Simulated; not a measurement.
## Charge state −1 of Al_Ga in Al3GaN4 (Pm)

One charge state (−1) of a antisite in Al3GaN4 (Pm), run in a cell of 96 host atoms with 1 Ga taken out and 1 Al put in.

Method: plane-wave PAW DFT, PBEsol; relaxation and single points of a defect supercell at fixed charge in a uniform background.

In doubt: warnings of the run leave room for a lower electronic state, so energies may not be the lowest and differences between runs may mislead.

## 1. Starting point

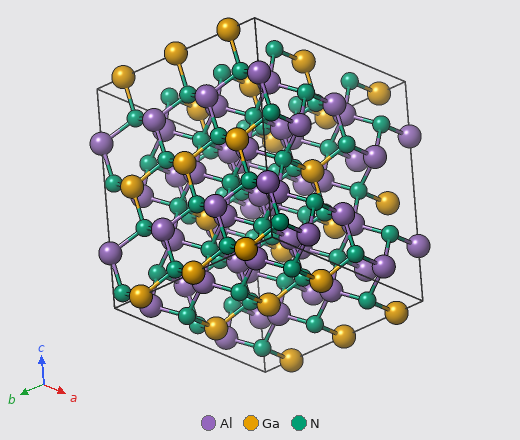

The starting structure, seen from a free direction (aluminium purple, gallium orange, nitrogen teal). Some periodic images of atoms are drawn too.

The cell holds 96 atoms: 37 Al, 11 Ga and 48 N. Its edges and angles: a = 10.087 Å, b = 9.390 Å, c = 10.836 Å, α = 90.0°, β = 90.0°, γ = 90.0°. It derives from Al3GaN4 (space group Pm). Nearest the centre at fractional (0.750, 0.667, 0.333): Al84 at 0.00 Å, N71 at 1.93 Å, N87 at 1.93 Å, N88 at 1.94 Å, N85 at 1.96 Å, N37 at 3.09 Å, Al83 at 3.10 Å, Al82 at 3.10 Å. The cell carries charge −1.

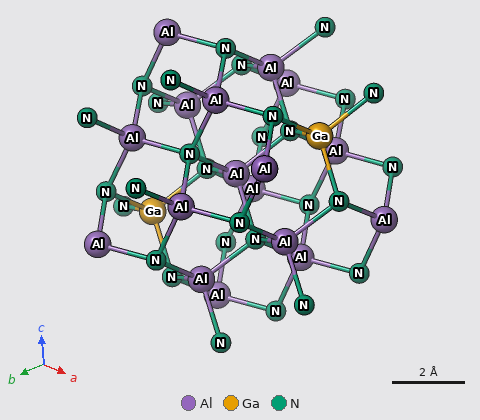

The atoms within 5 Å of the centre.

Known beforehand: the electronic dielectric constant, (4.99, 4.79, 4.80), and the static one, (9.98, 8.63, 8.67), from a response run on this crystal (DFPT, PBEsol) at that run's own cell.

The cell's shortest repeat is 9.4 Å.

Spin is on, and the cell's moment is fixed at 1 μB.

## 2. Geometry, PBEsol

Each atom starts 0.05 Å or so off its site in a random direction: a symmetric start keeps its symmetry, and would miss off-centre moves and Jahn–Teller distortions. Forces are taken at one point at (¼, ¼, ¼). The cell holds 1 electron more than the neutral one, with a uniform background that keeps it neutral on the whole. The electron count is odd, so at least one spin is unpaired; this run locks the moment at 1 μB.

qm1_M1.relax/input.yaml

```yaml
crystal:
  lattice:
    - [10.08692036, 0.0, 0.00025278]
    - [0.0, 9.39015678, 0.0]
    - [-0.00644816, 0.0, 10.83601904]
  atoms:
    - { symbol: Al, position: [0.25011429, 0.16666667, 0.08366547] }
    - { symbol: Al, position: [0.00045975, 0.16666667, 0.41740262] }
    - { symbol: Al, position: [0.00054363, 0.0, 0.16584607] }
    - { symbol: Ga, position: [0.24970976, 0.0, 0.33310101] }
    - { symbol: "N", position: [0.05558729, 0.0, 0.33316331] }
    - { symbol: "N", position: [0.06122767, 0.16666667, 0.08357752] }
    - { symbol: "N", position: [0.31256195, 0.16666667, 0.42009678] }
    - { symbol: "N", position: [0.31159516, 0.0, 0.16314772] }
    - { symbol: Al, position: [0.25011429, 0.16666667, 0.58366547] }
    - { symbol: Al, position: [0.00045975, 0.16666667, 0.91740262] }
    - { symbol: Al, position: [0.00054363, 0.0, 0.66584607] }
    - { symbol: Ga, position: [0.24970976, 0.0, 0.83310101] }
    - { symbol: "N", position: [0.05558729, 0.0, 0.83316331] }
    - { symbol: "N", position: [0.06122767, 0.16666667, 0.58357752] }
    - { symbol: "N", position: [0.31256195, 0.16666667, 0.92009678] }
    - { symbol: "N", position: [0.31159516, 0.0, 0.66314772] }
    - { symbol: Al, position: [0.25011429, 0.5, 0.08366547] }
    - { symbol: Al, position: [0.00045975, 0.5, 0.41740262] }
    - { symbol: Al, position: [0.00054363, 0.33333333, 0.16584607] }
    - { symbol: Ga, position: [0.24970976, 0.33333333, 0.33310101] }
    - { symbol: "N", position: [0.05558729, 0.33333333, 0.33316331] }
    - { symbol: "N", position: [0.06122767, 0.5, 0.08357752] }
    - { symbol: "N", position: [0.31256195, 0.5, 0.42009678] }
    - { symbol: "N", position: [0.31159516, 0.33333333, 0.16314772] }
    - { symbol: Al, position: [0.25011429, 0.5, 0.58366547] }
    - { symbol: Al, position: [0.00045975, 0.5, 0.91740262] }
    - { symbol: Al, position: [0.00054363, 0.33333333, 0.66584607] }
    - { symbol: Ga, position: [0.24970976, 0.33333333, 0.83310101] }
    - { symbol: "N", position: [0.05558729, 0.33333333, 0.83316331] }
    - { symbol: "N", position: [0.06122767, 0.5, 0.58357752] }
    - { symbol: "N", position: [0.31256195, 0.5, 0.92009678] }
    - { symbol: "N", position: [0.31159516, 0.33333333, 0.66314772] }
    - { symbol: Al, position: [0.25011429, 0.83333333, 0.08366547] }
    - { symbol: Al, position: [0.00045975, 0.83333333, 0.41740262] }
    - { symbol: Al, position: [0.00054363, 0.66666667, 0.16584607] }
    - { symbol: Ga, position: [0.24970976, 0.66666667, 0.33310101] }
    - { symbol: "N", position: [0.05558729, 0.66666667, 0.33316331] }
    - { symbol: "N", position: [0.06122767, 0.83333333, 0.08357752] }
    - { symbol: "N", position: [0.31256195, 0.83333333, 0.42009678] }
    - { symbol: "N", position: [0.31159516, 0.66666667, 0.16314772] }
    - { symbol: Al, position: [0.25011429, 0.83333333, 0.58366547] }
    - { symbol: Al, position: [0.00045975, 0.83333333, 0.91740262] }
    - { symbol: Al, position: [0.00054363, 0.66666667, 0.66584607] }
    - { symbol: Ga, position: [0.24970976, 0.66666667, 0.83310101] }
    - { symbol: "N", position: [0.05558729, 0.66666667, 0.83316331] }
    - { symbol: "N", position: [0.06122767, 0.83333333, 0.58357752] }
    - { symbol: "N", position: [0.31256195, 0.83333333, 0.92009678] }
    - { symbol: "N", position: [0.31159516, 0.66666667, 0.66314772] }
    - { symbol: Al, position: [0.75011429, 0.16666667, 0.08366547] }
    - { symbol: Al, position: [0.50045975, 0.16666667, 0.41740262] }
    - { symbol: Al, position: [0.50054363, 0.0, 0.16584607] }
    - { symbol: Ga, position: [0.74970976, 0.0, 0.33310101] }
    - { symbol: "N", position: [0.55558729, 0.0, 0.33316331] }
    - { symbol: "N", position: [0.56122767, 0.16666667, 0.08357752] }
    - { symbol: "N", position: [0.81256195, 0.16666667, 0.42009678] }
    - { symbol: "N", position: [0.81159516, 0.0, 0.16314772] }
    - { symbol: Al, position: [0.75011429, 0.16666667, 0.58366547] }
    - { symbol: Al, position: [0.50045975, 0.16666667, 0.91740262] }
    - { symbol: Al, position: [0.50054363, 0.0, 0.66584607] }
    - { symbol: Ga, position: [0.74970976, 0.0, 0.83310101] }
    - { symbol: "N", position: [0.55558729, 0.0, 0.83316331] }
    - { symbol: "N", position: [0.56122767, 0.16666667, 0.58357752] }
    - { symbol: "N", position: [0.81256195, 0.16666667, 0.92009678] }
    - { symbol: "N", position: [0.81159516, 0.0, 0.66314772] }
    - { symbol: Al, position: [0.75011429, 0.5, 0.08366547] }
    - { symbol: Al, position: [0.50045975, 0.5, 0.41740262] }
    - { symbol: Al, position: [0.50054363, 0.33333333, 0.16584607] }
    - { symbol: Ga, position: [0.74970976, 0.33333333, 0.33310101] }
    - { symbol: "N", position: [0.55558729, 0.33333333, 0.33316331] }
    - { symbol: "N", position: [0.56122767, 0.5, 0.08357752] }
    - { symbol: "N", position: [0.81256195, 0.5, 0.42009678] }
    - { symbol: "N", position: [0.81159516, 0.33333333, 0.16314772] }
    - { symbol: Al, position: [0.75011429, 0.5, 0.58366547] }
    - { symbol: Al, position: [0.50045975, 0.5, 0.91740262] }
    - { symbol: Al, position: [0.50054363, 0.33333333, 0.66584607] }
    - { symbol: Ga, position: [0.74970976, 0.33333333, 0.83310101] }
    - { symbol: "N", position: [0.55558729, 0.33333333, 0.83316331] }
    - { symbol: "N", position: [0.56122767, 0.5, 0.58357752] }
    - { symbol: "N", position: [0.81256195, 0.5, 0.92009678] }
    - { symbol: "N", position: [0.81159516, 0.33333333, 0.66314772] }
    - { symbol: Al, position: [0.75011429, 0.83333333, 0.08366547] }
    - { symbol: Al, position: [0.50045975, 0.83333333, 0.41740262] }
    - { symbol: Al, position: [0.50054363, 0.66666667, 0.16584607] }
    - { symbol: Al, position: [0.74970976, 0.66666667, 0.33310101] }
    - { symbol: "N", position: [0.55558729, 0.66666667, 0.33316331] }
    - { symbol: "N", position: [0.56122767, 0.83333333, 0.08357752] }
    - { symbol: "N", position: [0.81256195, 0.83333333, 0.42009678] }
    - { symbol: "N", position: [0.81159516, 0.66666667, 0.16314772] }
    - { symbol: Al, position: [0.75011429, 0.83333333, 0.58366547] }
    - { symbol: Al, position: [0.50045975, 0.83333333, 0.91740262] }
    - { symbol: Al, position: [0.50054363, 0.66666667, 0.66584607] }
    - { symbol: Ga, position: [0.74970976, 0.66666667, 0.83310101] }
    - { symbol: "N", position: [0.55558729, 0.66666667, 0.83316331] }
    - { symbol: "N", position: [0.56122767, 0.83333333, 0.58357752] }
    - { symbol: "N", position: [0.81256195, 0.83333333, 0.92009678] }
    - { symbol: "N", position: [0.81159516, 0.66666667, 0.66314772] }
  host:
    repeats: [2, 3, 2]
    atoms:
      - { symbol: Al, position: [0.50022857, 0.5, 0.16733093] }
      - { symbol: Al, position: [0.00091951, 0.5, 0.83480524] }
      # ... 6 more atoms of the perfect host
total_charge: -1
basis:
  ecutwfc: 420
  xc_grid: 2
hamiltonian:
  xc: pbesol
kpoints:
  mp_grid: { grid: [1, 1, 1], shift: [0.25, 0.25, 0.25] }
magnetization:
  spin_polarized: true
  initial_magnetization: 1
  spin_locking: { lock_magnetization: hard }
scf:
  occupations: { method: fixed }
  max_iter: 100
output:
  forces: true
  charged_corrections:
    epsilon: [4.99, 4.79, 4.8]
    static_epsilon: [9.98, 8.63, 8.67]
    defect_position: [0.74971, 0.666667, 0.333101]
relax:
  f_tol: 0.02
  max_steps: 80
  random_displacement: { amplitude: 0.05, seed: 5170 }
checkpoint:
  write: "../qm1_M1.relax.run"
  compress: false
  write_wavefunctions: true
  write_every: 100000
```

On the command line:

```sh
$ dft run input.yaml --threads 4 --pin off --max-ram 7536MiB --backend cpu --events-out ev --progress --plain --runs-dir out
```

Numbers of over 12 decimals in the logs are rounded to 6 here.

What it wrote:

```text
[... repeated set-up lines and file paths are left out, and long positions are rounded to six places ...]
Engine: dft, aarch64-unknown-linux-gnu
Pseudopotentials: kind: paw
Pseudopotential: Al, paw, valence charge 3, recommended cutoff 420 eV (normal), Al.paw
Pseudopotential: Ga, paw, valence charge 13, recommended cutoff 420 eV (normal), Ga.paw
Pseudopotential: N, paw, valence charge 5, recommended cutoff 420 eV (normal), N.paw
Functional definition: PBEsol
  exchange = pbesol_x
  correlation = pbesol_c
Crystal: 96 atoms, lattice volume = 1026.364 Å³
Basis set: ecut = 420 eV, 20007 PW (Γ), exchange–correlation on 144×128×150 points (8 copies of the dense FFT grid, shifted against one another)
Bands: 344, of which v1, the nominal top of the filled ones, is band 248 counted from 1 (247 counted from 0)
Symmetry: 1 space group operations
k-points: 1
Non-local potential: Al, projectors of the file, l = 0: 2, l = 1: 2, l = 2: 1
Non-local potential: Ga, projectors of the file, l = 0: 2, l = 1: 2, l = 2: 3, l = 3: 1
Non-local potential: N, projectors of the file, l = 0: 2, l = 1: 2, l = 2: 1
PAW form: soft (Blöchl's): semilocal exchange-correlation on the pseudo side does not see the compensation charge
PAW frozen core: Al, regenerated for the run's functional, and the local potential with it (the file was generated under x = pbe(κ = 0.804, μ = 0.219515), c = pbe(β = 0.066725))
PAW frozen core: Ga, regenerated for the run's functional, and the local potential with it (the file was generated under x = pbe(κ = 0.804, μ = 0.219515), c = pbe(β = 0.066725))
PAW frozen core: N, regenerated for the run's functional, and the local potential with it (the file was generated under x = pbe(κ = 0.804, μ = 0.219515), c = pbe(β = 0.066725))
PAW one-centre angular grid: Al, 110 points (default); XC on 64 Gauss nodes
PAW one-centre angular grid: Ga, 590 points (default); XC on 64 Gauss nodes
PAW one-centre angular grid: N, 110 points (default); XC on 64 Gauss nodes
Initial density: superposition of atomic densities (chi_scale 0.1, normalization cell, long waves kept (reshape's long-wave potential 0.23 eV rms))
Starting moments: Σ|m| = 1 μB on 96 of 96 sites
Initial wavefunctions: pseudopotential atomic-orbital guess
Functional: x = pbesol(κ = 0.804, μ = 0.123457), c = pbesol(β = 0.046)
SCF iter   1: F=—  HF=-78909.179173 eV  |F-HF|=—  |Δ(HF+E_count)|=         —  Δρ=6.04e-2 (↑6.00e-2 ↓6.04e-2)  dr2=1.70e2  dr2_m=8.21e-3  M=1.000 μB ∫|m|=1.020 μB  β_m=0.30  ethr=3.10e-3  ⟨swp⟩=5.0  Hψ=2088  notcnv=0  defer=186
preconditioner: auto → Resta (q_TF=auto, 2.416 Å⁻¹)  ε∞=3.7  [insulator: Δε(μ)=0.861 eV  Ē_g=15.622 eV  n_scr=252 (ndim 8)  ℏωp=25.8 eV  f_vac=0.000  ε∞_Penn≈3.7]
spin=Collinear: Resta preconditioning applied to the charge; magnetization (m = ρ↑ − ρ↓) channel mixes plain (no charge-response kernel on spin).
SCF iter   2: F=—  HF=-78870.711460 eV  |F-HF|=—  |Δ(HF+E_count)|=    3.85e1  Δρ=3.17e-2 (↑3.12e-2 ↓3.17e-2)  dr2=4.43e1  dr2_m=3.92e-3  M=1.000 μB ∫|m|=1.021 μB  β_m=0.44  ethr=3.10e-3  ⟨swp⟩=2.0  Hψ=1208  notcnv=0  defer=188
SCF iter   3: F=—  HF=-78857.875171 eV  |F-HF|=—  |Δ(HF+E_count)|=    1.28e1  Δρ=1.26e-2 (↑1.23e-2 ↓1.26e-2)  dr2=3.79e0  dr2_m=6.26e-4  M=1.000 μB ∫|m|=1.033 μB  β_m=0.69  ethr=3.10e-3  ⟨swp⟩=3.0  Hψ=1366  notcnv=0  defer=187
SCF iter   4: F=—  HF=-78856.949649 eV  |F-HF|=—  |Δ(HF+E_count)|=   9.26e-1  Δρ=1.39e-3 (↑1.37e-3 ↓1.39e-3)  dr2=5.29e-2  dr2_m=1.00e-5  M=1.000 μB ∫|m|=1.048 μB  β_m=0.80  ethr=7.67e-4  ⟨swp⟩=3.0  Hψ=1087  notcnv=0  defer=188
SCF iter   5: F=—  HF=-78856.966286 eV  |F-HF|=—  |Δ(HF+E_count)|=   1.66e-2  Δρ=7.76e-4 (↑7.67e-4 ↓7.76e-4)  dr2=1.55e-2  dr2_m=3.13e-6  M=1.000 μB ∫|m|=1.050 μB  β_m=0.73  ethr=1.07e-5  ⟨swp⟩=3.0  Hψ=1005  notcnv=0  defer=189
SCF iter   6: F=—  HF=-78856.961160 eV  |F-HF|=—  |Δ(HF+E_count)|=   5.13e-3  Δρ=1.60e-4 (↑1.59e-4 ↓1.60e-4)  dr2=8.25e-4  dr2_m=3.18e-7  M=1.000 μB ∫|m|=1.051 μB  β_m=0.72  ethr=3.13e-6  ⟨swp⟩=2.0  Hψ=1003  notcnv=0  defer=189
SCF iter   7: F=—  HF=-78856.961099 eV  |F-HF|=—  |Δ(HF+E_count)|=   6.06e-5  Δρ=6.53e-5 (↑6.53e-5 ↓6.53e-5)  dr2=1.71e-4  dr2_m=5.23e-8  M=1.000 μB ∫|m|=1.051 μB  β_m=0.76  ethr=1.67e-7  ⟨swp⟩=2.0  Hψ=1095  notcnv=0  defer=189
SCF iter   8: F=—  HF=-78856.961136 eV  |F-HF|=—  |Δ(HF+E_count)|=   3.68e-5  Δρ=3.26e-5 (↑3.26e-5 ↓3.23e-5)  dr2=3.96e-5  dr2_m=1.25e-8  M=1.000 μB ∫|m|=1.051 μB  β_m=0.76  ethr=3.46e-8  ⟨swp⟩=2.0  Hψ=999  notcnv=0  defer=189
SCF iter   9: F=-78856.961138 eV  HF=-78856.961139 eV  |F-HF|=4.06e-7  |Δ(HF+E_count)|=   2.60e-6  Δρ=8.63e-6 (↑8.63e-6 ↓8.63e-6)  dr2=3.15e-6  dr2_m=1.84e-9  M=1.000 μB ∫|m|=1.051 μB  ethr=2.02e-9  ⟨swp⟩=3.0  Hψ=1686  notcnv=0
SCF 1 converged in 9 iterations: F = -78856.961138 eV  dr2 = 3.15e-6
  greatest PAW one-centre occupation: 0.996 electrons in one spin orbital (limit 2), on the Ga atom at site 91 (counted from 0), in its partial waves of l = 2
relax step   1: F+E_penalty+E_count = -78856.96113810 eV  Δ(F+E_penalty+E_count) = +0.000e0 eV  max|allowed force component| = 1.867e0 eV/Å  Δτ_max = 0.0000 Å  (9 SCF iters, dr2 threshold 1.00e-5 eV, accepted)
[... the SCF cycles and remarks between the steps are left out from here to the last step ...]
relax step   2: F+E_penalty+E_count = -78858.74437005 eV  Δ(F+E_penalty+E_count) = -1.783e0 eV  max|allowed force component| = 1.111e0 eV/Å  Δτ_max = 0.0568 Å  (6 SCF iters, dr2 threshold 1.00e-4 eV, accepted)
relax step   3: F+E_penalty+E_count = -78859.54114514 eV  Δ(F+E_penalty+E_count) = -7.968e-1 eV  max|allowed force component| = 3.199e-2 eV/Å  Δτ_max = 0.0492 Å  (5 SCF iters, dr2 threshold 7.71e-5 eV, accepted)
relax step   4: F+E_penalty+E_count = -78859.54120558 eV  Δ(F+E_penalty+E_count) = -6.043e-5 eV  max|allowed force component| = 3.214e-2 eV/Å  Δτ_max = 0.0000 Å  (5 SCF iters, accepted)
SCF iter   1: F=—  HF=-78859.542095 eV  |F-HF|=—  |Δ(HF+E_count)|=         —  Δρ=1.47e-4 (↑1.42e-4 ↓1.47e-4)  dr2=6.67e-4  dr2_m=2.86e-7  M=1.000 μB ∫|m|=1.050 μB  β_m=0.30  ethr=2.36e-6  ⟨swp⟩=4.0  Hψ=1340  notcnv=0  defer=189
SCF iter   2: F=—  HF=-78859.541974 eV  |F-HF|=—  |Δ(HF+E_count)|=   1.21e-4  Δρ=1.02e-4 (↑9.88e-5 ↓1.02e-4)  dr2=3.22e-4  dr2_m=1.55e-7  M=1.000 μB ∫|m|=1.050 μB  β_m=0.62  ethr=1.35e-7  ⟨swp⟩=1.0  Hψ=704  notcnv=0  defer=185
SCF iter   3: F=—  HF=-78859.541879 eV  |F-HF|=—  |Δ(HF+E_count)|=   9.50e-5  Δρ=1.89e-5 (↑1.89e-5 ↓1.88e-5)  dr2=1.26e-5  dr2_m=9.32e-9  M=1.000 μB ∫|m|=1.050 μB  β_m=0.60  ethr=6.50e-8  ⟨swp⟩=2.0  Hψ=865  notcnv=0  defer=182
SCF iter   4: F=—  HF=-78859.542013 eV  |F-HF|=—  |Δ(HF+E_count)|=   1.34e-4  Δρ=5.99e-6 (↑5.96e-6 ↓5.99e-6)  dr2=1.25e-6  dr2_m=1.40e-9  M=1.000 μB ∫|m|=1.050 μB  β_m=0.76  ethr=2.54e-9  ⟨swp⟩=2.0  Hψ=981  notcnv=0  defer=182
SCF iter   5: F=-78859.542013 eV  HF=-78859.542013 eV  |F-HF|=9.74e-8  |Δ(HF+E_count)|=   1.10e-7  Δρ=1.57e-6 (↑1.57e-6 ↓1.57e-6)  dr2=9.70e-8  dr2_m=5.42e-11  M=1.000 μB ∫|m|=1.050 μB  ethr=2.02e-11  ⟨swp⟩=2.0  Hψ=2165  notcnv=0
SCF 5 converged in 5 iterations: F = -78859.542013 eV  dr2 = 9.70e-8
relax step   5: F+E_penalty+E_count = -78859.54201291 eV  Δ(F+E_penalty+E_count) = -8.073e-4 eV  max|allowed force component| = 5.271e-3 eV/Å  Δτ_max = 0.0032 Å  (5 SCF iters, accepted)
NSCF: frozen V_eff on 1 k-points
the band table was solved once a step of the walk had ended and its energy, with any forces and stress, was formed, with the checks that follow a solve (3382 applications of the Hamiltonian). They found nothing against the state; [...]
SCF converged after 5 iterations
Magnetization: 1.0000 μB (248.0000 up, 247.0000 down)
Absolute magnetization: 1.0315 μB (∫|ρ↑−ρ↓|, with the PAW one-centre terms)
Spin contamination: 0.0001 ħ² per cell (⟨S²⟩ above its minimum at these occupations)
Per-site moments (μB) at R_I (Å): [(0.000783996, 0.775158), (0.000731713, 0.781369), (0.000676328, 0.782208), [... 93 left out ...]
Free energy (F): -78859.542013 eV
Harris-Foulkes:  -78859.542013 eV  (|F-HF|=9.74e-8)
Internal energy: -78859.542013 eV  (E = F + TS)
E sigma→0 (E₀):  -78859.542013 eV
Fermi energy:    11.846989 (↑ 11.846989, ↓ 7.464168) eV
--- Per-component energies (eV) ---
  E_band       = 302.546889
  E_kinetic    = 8601.738053
  E_local      = -36097.837776  (includes V_loc(G=0)·N_el)
  E_nonlocal   = 7294.828136
  E_hartree    = 15818.243214
  E_xc         = -5141.262218
  E_vxc        = -5463.144059  (∫ρ·V_xc dr)
  E_paw        = -44211.787436  (= ΣΔE_a)
  E_vpaw       = -5669.526176  (= ΣTr[D̂ρ^β])
  E_aug_tail   = 0.003637  (compensation charges beyond the density's cutoff)
  E_ewald      = -25135.017265
  E_core_change = 11.549644  (= ΣΔE_core)
  E_smearing   = -0.000000  (= −TS)
  E_closure    = 0.000000  (closes the sum)
  E_deformation_potential = -17.338894  (in the stress; not in F)
  Σ components = -78859.542013   (vs F -78859.542013, Δ=0.00e0)
--- Forces (eV/Å), atoms counted from 1 ---
  atom   1  Al    -0.00066527    -0.00054247     0.00122451
  atom   2  Al     0.00159159    -0.00112895    -0.00150533
  [... 15 atoms left out ...]
  atom  18  Al    -0.00010187    -0.00055492    -0.00152164
  [... 18 atoms left out ...]
  atom  37  N      0.00162292    -0.00072566     0.00266178
  [... 28 atoms left out ...]
  atom  66  Al    -0.00119072    -0.00068984     0.00146254
  [... 4 atoms left out ...]
  atom  71  N      0.00003682     0.00172952    -0.00268847
  [... 10 atoms left out ...]
  atom  82  Al    -0.00097977    -0.00137837    -0.00076961
  atom  83  Al    -0.00095626     0.00007057     0.00043057
  atom  84  Al     0.00096381    -0.00014843     0.00173168
  atom  85  N      0.00063550     0.00025938     0.00207761
  [... 1 atom left out ...]
  atom  87  N     -0.00206429     0.00034123    -0.00526970
  atom  88  N     -0.00279949    -0.00029660    -0.00438916
  [... 8 atoms left out ...]
  max |Σ_I F_I| component: 2.01e-4 eV/Å
--- Charged-cell corrections in eV (Makov–Payne, q = -1.000 e, ε = [9.980, 8.630, 8.670]) ---
  F (periodic)     = -78859.542013  (uncorrected; the corrections below are reported, never added to it)
  E_corr1          = +0.221687  (monopole, q²α_M/2ε̄L, of the cell on which ε is isotropic)
  F Makov-Payne    = -78859.320326  (F + E_corr1; no measured alignment; for a localised charge, not one spread in a band: unchecked)
  no potential alignment in this run, which stands beside a crystal: run the host's input off dft write-host-input, and read the two finished runs by dft place-levels (neither reads a slab, a wire or a sheet, whose cell leaves a vacuum)
--- Band table (eV) ---
  k-point 0 ↑: bands = ["-7.5513", "-7.2176", "-7.1623", "-7.1108", [... 336 left out ...] "17.3297", "17.3821", "17.3938", "17.4905"]
  k-point 0 ↓: bands = ["-7.5349", "-7.2013", "-7.1459", "-7.0950", [... 336 left out ...] "17.3555", "17.4038", "17.4181", "17.5137"]
--- Relaxed structure (5 steps of the walk, 5 accepted, 0 SCFs on fresh bases) ---
  F+E_penalty+E_count = -78859.54201291 eV   max|allowed force component| = 5.271e-3 eV/Å
  atoms:
    - { symbol: Al, position: [0.250323, 0.166763, 0.083854] }
    - { symbol: Al, position: [0.000230, 0.166877, 0.417797] }
    [... 15 atoms left out ...]
    - { symbol: Al, position: [-0.000994, 0.500688, 0.417607] }
    [... 18 atoms left out ...]
    - { symbol: N, position: [0.055092, 0.666951, 0.333462] }
    [... 28 atoms left out ...]
    - { symbol: Al, position: [0.501542, 0.500867, 0.417409] }
    [... 4 atoms left out ...]
    - { symbol: N, position: [0.810695, 0.503968, 0.418441] }
    [... 10 atoms left out ...]
    - { symbol: Al, position: [0.501524, 0.832919, 0.417417] }
    - { symbol: Al, position: [0.501845, 0.666914, 0.166610] }
    - { symbol: Al, position: [0.750514, 0.666758, 0.333377] }
    - { symbol: N, position: [0.561049, 0.666890, 0.333284] }
    [... 1 atom left out ...]
    - { symbol: N, position: [0.810776, 0.829314, 0.418485] }
    - { symbol: N, position: [0.810013, 0.666680, 0.167306] }
    [... 8 atoms left out ...]
```

The job ended after 3.3 min (4 threads of Arm Neoverse V1, shared host; peak memory 3.8 GiB; 13 min of CPU time).

(Continued in part 2 of 2.)

[Logs are printed without paths, hosts, clocks, repeated set-up lines and the standing remarks that a program may print on its own settings, such as how far it seeks lower states.]

[Hosts, paths, dates, database ids (printed as entryN), source tags and the programs' standing remarks are cut or masked in the printed files.]

[A defect's name tells the site on which it was built; relaxed atoms can leave that site.]

[For some hosts the program warned that the k-mesh of the response run may be too coarse for force constants and the static dielectric constant; such warnings are not shown here.]
